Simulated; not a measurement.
Below: the phonon branches of NiH (Fm-3m), space group Fm-3m.

Computed with an electronic-structure code: DFT PBEsol, scalar-relativistic, plane waves, PAW; PAW set soft_1. Settings: cutoff 420 eV, 24×24×24 k-mesh, 6×6×6 q-mesh, Methfessel-Paxton occupations, smearing width 0.2 eV, PAW set soft 1. This run has no spin polarisation, although Ni can carry a moment. With no gap, or one that is small against the smearing, the frequencies hang on the k mesh and the smearing, most of all near Kohn anomalies. The phonon runs are without spin polarisation, although the cell has an odd electron count. The PAW files were made for PBE and serve the other functionals too.

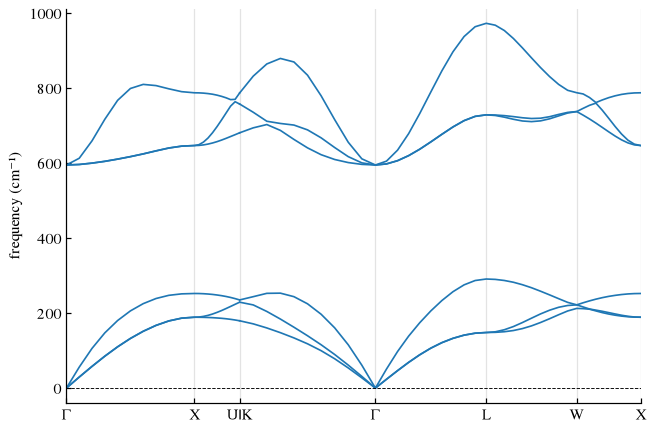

Phonon branches along the path.

What are the main numbers here, and why do they look so?

The highest branch reaches 973 cm⁻¹ on this path, at L. No branch goes imaginary on this path. With 2 atoms in the cell there are 6 branches, three of them acoustic and zero at Γ. The masses differ by a factor of 58.2 (Ni against H): the 3 top branches, three for each H, split off, and on this path no mode lies between 291 and 595 cm⁻¹.

Interpolated from a 6×6×6 q mesh. The phonon branches at the labelled points (cm⁻¹):

| point | branch 1 | branch 2 | branch 3 | branch 4 | branch 5 | branch 6 |
| --- | --- | --- | --- | --- | --- | --- |
| Γ | 0 | 0 | 0 | 595 | 595 | 595 |
| X | 189 | 189 | 252 | 647 | 647 | 788 |
| U | 180 | 229 | 235 | 681 | 758 | 787 |
| jump to K | 180 | 229 | 235 | 681 | 758 | 787 |
| Γ | 0 | 0 | 0 | 595 | 595 | 595 |
| L | 148 | 148 | 291 | 729 | 729 | 973 |
| W | 212 | 222 | 222 | 738 | 738 | 788 |
| X | 189 | 189 | 252 | 647 | 647 | 788 |

Run time: 17 min on 4 threads of AMD EPYC 9R14 (Zen 4), shared host (DFPT phonons, PBEsol, NiH, 2 atoms, k-mesh 24×24×24, cutoff 420 eV, q-mesh 6×6×6).

[Hosts, paths, dates, database ids (printed as entryN), source tags and the programs' standing remarks are cut or masked in the printed files.]
